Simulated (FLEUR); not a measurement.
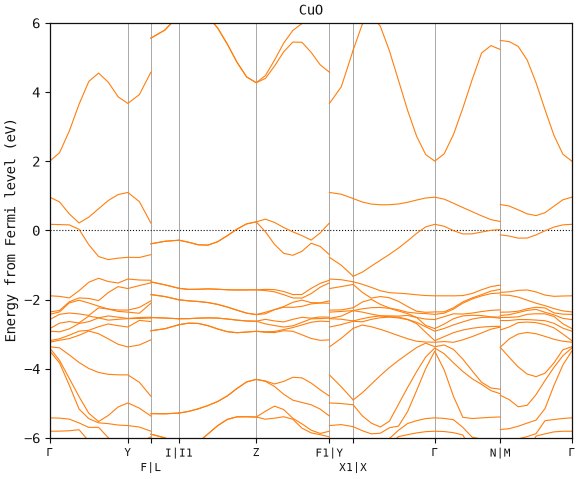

Band structure. Energies are counted from the Fermi level.

System: CuO, space group C2/c (No. 15), 4 atoms in the primitive cell.

```
Cu O
1.0
     2.34185   -1.71130    0.00000
     2.34185    1.71130    0.00000
    -0.85003    0.00000    5.05787
Cu O
2 2
Direct
  0.50000 0.00000 0.50000
  0.00000 0.50000 0.00000
  0.41840 0.58160 0.75000
  0.58160 0.41840 0.25000
```

Level of theory: r2SCAN, all-electron, no spin polarisation, no spin-orbit coupling, 10×10×5 k mesh, Fermi-Dirac smearing of 0.05 eV; code FLEUR MaX-R8.1 (later development tree).

Q: Is there a gap at the Fermi level?

A: A metal: 2 bands cross the Fermi level along this path.

Q: On which lines of the path do bands cross the Fermi level?

A: Bands cross the Fermi level on Γ–Y, I1–Z, Z–F1, X–Γ, Γ–N and M–Γ, and not on Y–F, L–I and Y–X1.

Q: Which levels at Y lie nearest to the Fermi level?

A: At Y the nearest levels lie 0.78 eV below and 1.10 eV above the Fermi level.

The meta-GGA is that of a development version, with a GGA for the radial functions and cores and without core tails. The run has no spin polarisation, though such a crystal can be magnetic. Semilocal functionals often make such compounds metallic where correlation or magnetic order opens a gap, which also shifts bond lengths. Bands are joined in order of energy, so crossings between the computed points show as kinks or gaps. In reduced coordinates of the cell that was run, Y is (−0.5, −0.5, 0), F is (−0.525, −0.525, 0.328), L is (−0.5, −0.5, 0.5), I is (−0.634, −0.366, 0.5), I1 is (−0.366, 0.366, 0.5), Z is (0, 0, 0.5), F1 is (−0.475, −0.475, 0.672), X1 is (−0.613, −0.387, 0), X is (−0.387, 0.387, 0), N is (−0.5, 0, 0) and M is (−0.5, 0, 0.5).

The r2SCAN band structure behind this (4 atoms in its input) took 7.5 min (wall time) on one thread of Arm Neoverse V2. Command: `inpgen -f crystal.txt -profile fastHighL; fleur_MPI; fleur_MPI (bands)`. The host was shared, so the time is rough.
